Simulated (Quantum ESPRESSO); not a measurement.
# ZnSe (Stilleite): modes at Γ and the response to a field

Which modes does ZnSe (Stilleite) have at the zone centre?

Program: Quantum ESPRESSO 7.5. Level of theory: DFT LDA, scalar-relativistic, plane waves, PseudoDojo norm-conserving pseudopotentials. Results are calculated unless marked as measured.

Experimental background.

“Phonon-based partition of (ZnSe-like) semiconductor mixed crystals on approach to their pressure-induced structural transition” (2020, arxiv:2008.07187) quotes from earlier work for ZnSe, zincblende (pure ZnSe, earlier work): Raman mode (TO) about 207 cm⁻¹ [Literature Raman frequency quoted as a normalising parameter in the cross-section model].

Most raw output is cut from this account.

## Step 1: The starting structure

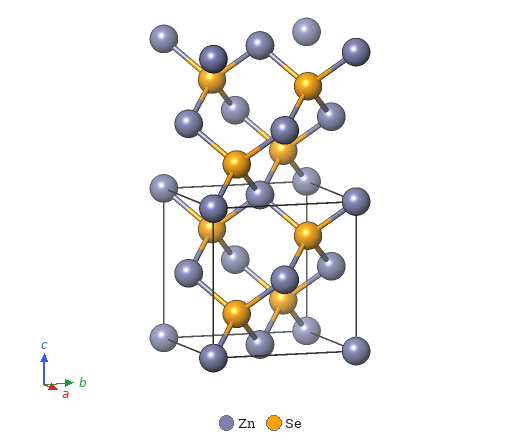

The cell as given, slightly off an axis (zinc blue, selenium orange). 1×1×2 cells are drawn. This picture shows the conventional cell, with its axes. Bonds to atoms that aren't drawn are left out. Some periodic images of atoms are drawn too.

## Step 2: A first look

Before anything dear is run, a loose run with smearing shows whether this is a metal and how far the cell is from rest.

File probe.in:

```
&CONTROL
  calculation = 'scf'
  prefix      = 'x'
  outdir      = './tmp'
  pseudo_dir  = './pseudo'
  tprnfor     = .true.
  tstress     = .true.
  verbosity   = 'high'
/
&SYSTEM
  ibrav       = 2
  celldm(1)   = 10.71021178
  nat         = 2
  ntyp        = 2
  ecutwfc     = 95.0
  occupations = 'smearing'
  smearing    = 'gaussian'
  degauss     = 0.01
/
&ELECTRONS
  conv_thr         = 1.0d-07
  mixing_beta      = 0.7
  electron_maxstep = 100
/
ATOMIC_SPECIES
 Zn     65.3800  Zn.upf
 Se     78.9710  Se.upf
ATOMIC_POSITIONS crystal
 Zn     0.000000000   0.000000000   0.000000000
 Se     0.250000000   0.250000000   0.250000000
K_POINTS automatic
 6 6 6 0 0 0
```

On the command line:

```console
$ OMP_NUM_THREADS=1 mpirun -n 4 pw.x -nk 4 -in probe.in > probe.out
```

It took 6.1 s on 4 MPI ranks of Arm Neoverse V2, shared host; 24 s of CPU time.

This step gave:

* volume per atom: 22.76 Å³
* pressure: -3.504 GPa
* gap on the k-mesh: 1.028 eV

A gap of 1.0 eV opens on this mesh, so the crystal is taken as an insulator; the start stands at -3.5 GPa.

## Step 3: Relaxation

The relaxation runs at a cutoff a fifth above that of the response, since stress converges more slowly with the basis than frequencies do. Forces and stress are brought to rest with tight thresholds.

File relax.in:

```
&CONTROL
  calculation   = 'vc-relax'
  prefix        = 'x'
  outdir        = './tmp'
  pseudo_dir    = './pseudo'
  tprnfor       = .true.
  tstress       = .true.
  forc_conv_thr = 2.0d-05
  etot_conv_thr = 1.0d-07
  nstep         = 40
/
&SYSTEM
  ibrav       = 2
  celldm(1)   = 10.71021178
  nat         = 2
  ntyp        = 2
  ecutwfc     = 114
  occupations = 'fixed'
  nbnd        = 20
/
&ELECTRONS
  conv_thr         = 1.0d-11
  mixing_beta      = 0.7
  electron_maxstep = 100
/
&IONS
/
&CELL
  press_conv_thr = 0.2
/
ATOMIC_SPECIES
 Zn     65.3800  Zn.upf
 Se     78.9710  Se.upf
ATOMIC_POSITIONS crystal
 Zn     0.000000000   0.000000000   0.000000000
 Se     0.250000000   0.250000000   0.250000000
K_POINTS automatic
 8 8 8 0 0 0
```

On the command line:

```console
$ OMP_NUM_THREADS=1 mpirun -n 4 pw.x -nk 4 -in relax.in > relax.out
```

Wall time 2 min (4 MPI ranks); 8 min of CPU time.

Relaxation path:

```
step  energy less that of the first step (eV)  largest force (eV/Å)  pressure (GPa)  volume (Å³)
   1                                   0.0000                0.0000           -3.51        45.51
   2                                  -0.0150                0.0000           -2.44        44.70
   3                                  -0.0267                0.0000           -0.64        43.51
   4                                  -0.0275                0.0000            0.04        43.10
   5                                  -0.0275                0.0000            0.00        43.12
   6                                  -0.0275                0.0000            0.00        43.12
   7                                  -0.0274                0.0000            0.00        43.12
```

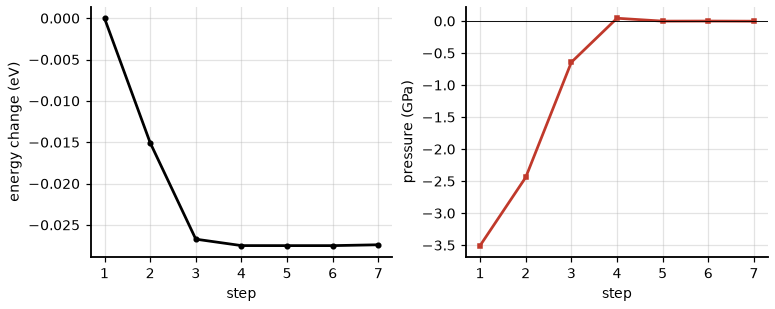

Energy and pressure along the relaxation.

```
conventional cell, symmetrised  before  after  change
                         a (Å)   5.668  5.567  -1.8 %
                         b (Å)   5.668  5.567  -1.8 %
                         c (Å)   5.668  5.567  -1.8 %
              volume (Å³/atom)   22.76  21.56  -5.3 %
```

The relaxed structure:

```
CELL_PARAMETERS angstrom
-2.78331 0.00000 2.78331
0.00000 2.78331 2.78331
-2.78331 2.78331 0.00000
ATOMIC_POSITIONS crystal
Zn 0.00000 0.00000 0.00000
Se 0.25000 0.25000 0.25000
```

The last row of the table of steps is pw.x's closing run on a basis chosen anew for the final cell, so its energy can jump.

This step gave:

```
volume per atom   : 21.56 Å³
pressure          : -0.002 GPa
gap on the k-mesh : 1.249 eV
```

The volume changes by -5.3 % from the cell with which this run began.

## Step 4: Ground state

The response is built on this ground state, so it is converged far tighter than an energy would need. With a gap, occupations are fixed, which also allows the response to an electric field.

File scf.in:

```
&CONTROL
  calculation = 'scf'
  prefix      = 'x'
  outdir      = './tmp'
  pseudo_dir  = './pseudo'
  tprnfor     = .true.
  tstress     = .true.
/
&SYSTEM
  ibrav       = 2
  celldm(1)   = 10.51940265
  nat         = 2
  ntyp        = 2
  ecutwfc     = 95.0
  occupations = 'fixed'
  nbnd        = 20
/
&ELECTRONS
  conv_thr         = 1.0d-12
  mixing_beta      = 0.7
  electron_maxstep = 100
/
ATOMIC_SPECIES
 Zn     65.3800  Zn.upf
 Se     78.9710  Se.upf
ATOMIC_POSITIONS crystal
 Zn     0.000000000   0.000000000   0.000000000
 Se     0.250000000   0.250000000   0.250000000
K_POINTS automatic
 8 8 8 0 0 0
```

On the command line:

```console
$ OMP_NUM_THREADS=1 mpirun -n 4 pw.x -nk 4 -in scf.in > scf.out
```

Elapsed: 14 s, on 4 MPI ranks; 55 s of CPU time.

The cell stands at -0.002 GPa, close enough for phonons.

## Step 5: Linear response at Γ

At q = 0 one unit cell holds all displacements; symmetry groups them into irreducible representations that are solved one by one. The response to a field gives ε∞ and the Born charges, which polar modes need.

File ph.in:

```
phonons
&INPUTPH
  prefix = 'x'
  outdir = './tmp'
  fildyn = 'g.dyn'
  tr2_ph = 1.0d-18
  epsil  = .true.
/
0.000000000000 0.000000000000 0.000000000000
```

On the command line:

```console
$ OMP_NUM_THREADS=1 mpirun -n 4 ph.x -nk 4 -in ph.in > ph.out
```

Wall time 7.5 min (4 MPI ranks).

This step gave:

```yaml
miss_of_the_charge_sum_rule: 0.05114 e
largest_acoustic_frequency_at_the_zone_centre_before_the_sum_rule: -1.6 cm⁻¹
highest_optical_zone_centre_mode_no_lo_to_term: 219.3 cm⁻¹
lowest_optical_zone_centre_mode: 219.3 cm⁻¹
mean_high_frequency_dielectric_constant: 8.348
largest_born_charge_in_size_third_of_the_trace: 2.030 e
```

Born charge (rows field, columns displacement), before the sum rule (e), principal values of the symmetric part by kind of site:

```
atom  atoms with these values    low  middle   high   mean
 Zn1                        1   1.98    1.98   1.98   1.98
 Se2                        1  -2.03   -2.03  -2.03  -2.03
```

In full for Zn1:

```
1.98 0.00 0.00
0.00 1.98 0.00
0.00 0.00 1.98
```

High-frequency dielectric tensor:

```
8.35 0.00 0.00
0.00 8.35 0.00
0.00 0.00 8.35
```

The acoustic modes at Γ come out as far as 1.6 cm⁻¹ from zero, where they should vanish, a small numerical error; the Born charges miss their sum rule by 0.051 e, too much: mesh or cutoff is short for the field response.

## Step 6: Modes with the sum rule

A rigid shift of the crystal must cost nothing, but grids and finite bases break this; the acoustic sum rule is imposed before the matrix is diagonalised again. With Born charges the intensities follow, and the static dielectric tensor.

File dynmat.in:

```
&INPUT
  fildyn = 'g.dyn'
  asr    = 'simple'
  fileig = 'dynmat.eig'
  lperm  = .true.
/
```

On the command line:

```console
$ dynmat.x -in dynmat.in > dynmat.out
```

The job ended after 0.47 s (1 thread).

Read from the output:

| Item | Value |
| --- | --- |
| mean static dielectric constant | 11.01 |

Unit eigenvectors of the mass-weighted matrix after the sum rule; no LO-TO term. Modes at Γ, with each element's share of the kinetic energy:

```csv
mode,frequency (cm⁻¹),symmetry,Zn %,Se %
1,0.0,acoustic,45,55
2,0.0,acoustic,45,55
3,0.0,acoustic,45,55
4,219.3,T2,55,45
5,219.3,T2,55,45
6,219.3,T2,55,45
```

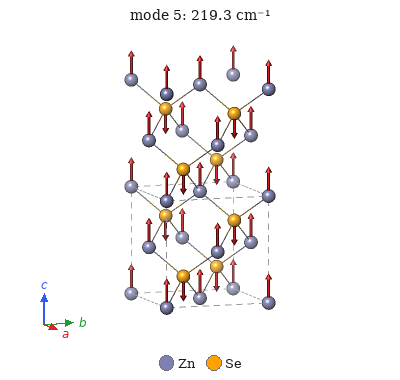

Displacement patterns of mode 5 at Γ; arrows are exaggerated. Bonds to atoms that aren't drawn are left out. 1×1×2 conventional cells are drawn. Some periodic images of atoms are drawn too.

Degenerate modes summed, no LO-TO term. Infrared lines, with heights relative to the strongest:

```
position (cm⁻¹)  lines merged  label  IR intensity, relative
            219             3     T2                     100
```

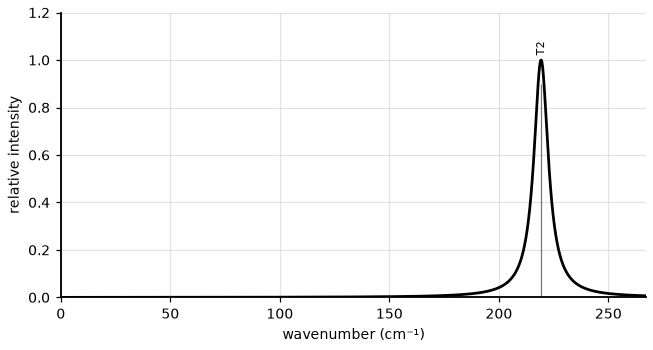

The infrared spectrum, broadened with Lorentzians of width 8 cm⁻¹; bars mark the lines.

Static dielectric tensor (ions relaxed, fixed cell):

```
11.01  0.00  0.00
 0.00 11.01  0.00
 0.00  0.00 11.01
```

The rule moves no optical mode by more than 0.1 cm⁻¹.

## Step 7: Modes along a direction of q (1 0 0)

A longitudinal polar mode sets up a macroscopic field that stiffens it; the term hangs on the direction from which q goes to zero.

File dynmat.in:

```
&INPUT
  fildyn = 'g.dyn'
  asr    = 'simple'
  fileig = 'dynmat.eig'
  q(1)   = 1.0
  q(2)   = 0.0
  q(3)   = 0.0
/
```

On the command line:

```console
$ dynmat.x -in dynmat.in > dynmat.out
```

The job ended after 0.47 s (1 thread).

Numbers from this step:

| Quantity | Value |
| --- | --- |
| highest mode moved by the LO-TO term | 251.9 cm⁻¹ |

Zone-centre frequencies as printed; negative means imaginary. Modes:

```
mode  frequency (cm⁻¹)
   1                 0
   2                 0
   3                 0
   4             219.3
   5             219.3
   6             251.9
```

The field moves one mode, from 219 to 252 cm⁻¹; the others stay.

## Step 8: What came out

```json
{"space group after relaxation": "F-43m", "volume per atom": "21.6 Å³", "gap on the k-mesh": "1.25 eV", "highest optical zone-centre mode (no LO-TO term)": "219.3 cm⁻¹", "highest mode moved by the LO-TO term (probably not converged in the k mesh)": "251.9 cm⁻¹", "mean high-frequency dielectric constant (probably not converged in the k mesh)": "8.35", "largest Born charge in size (third of the trace) (probably not converged in the k mesh)": "2.03 e", "mean static dielectric constant (probably not converged in the k mesh)": "11.0", "imaginary optical modes at the zone centre (no q mesh in this session)": "none"}
```

At the LDA level the optical modes of ZnSe (Stilleite) at the zone centre (no LO-TO term) lie at 219 cm⁻¹. Along the directions run, the highest mode that the macroscopic field moves lies at 252 cm⁻¹. Lattice motion raises the mean dielectric constant from 8.348 to 11.01. The Born charges miss their sum rule by 0.051 e, a sign that the k mesh or the cutoff is short for the field response. ε∞, the Born charges and what follows from them are probably not converged in the k mesh. The Lyddane-Sachs-Teller relation holds: (ωLO/ωTO)² is 1.32 and ε₀/ε∞ is 1.32. These are harmonic frequencies at zero temperature: anharmonic shifts and linewidths and thermal expansion are left out.

Calculation against experiment:

| quantity | measured | LDA PseudoDojo norm-conserving, Quantum ESPRESSO |
| --- | --- | --- |
| Raman mode, TO (cm⁻¹) | 207 | 219 (+5.9 %) |

Measured values from arxiv:2008.07187 (2020).

Verdict: The Raman mode is off by +5.9 %: fair agreement. The grades are ours: good and fair within 3 and 7 % for the Raman mode. For Raman mode the calculation has a static lattice, without zero-point motion or thermal expansion. Limits of convergence are named above.

[Host names and launcher messages were left out of these logs when they were recorded.]

[Logs are printed without paths, hosts, clocks, repeated set-up lines and the standing remarks that a program may print on its own settings, such as how far it seeks lower states.]

[Hosts, paths, dates, database ids (printed as entryN), source tags and the programs' standing remarks are cut or masked in the printed files.]
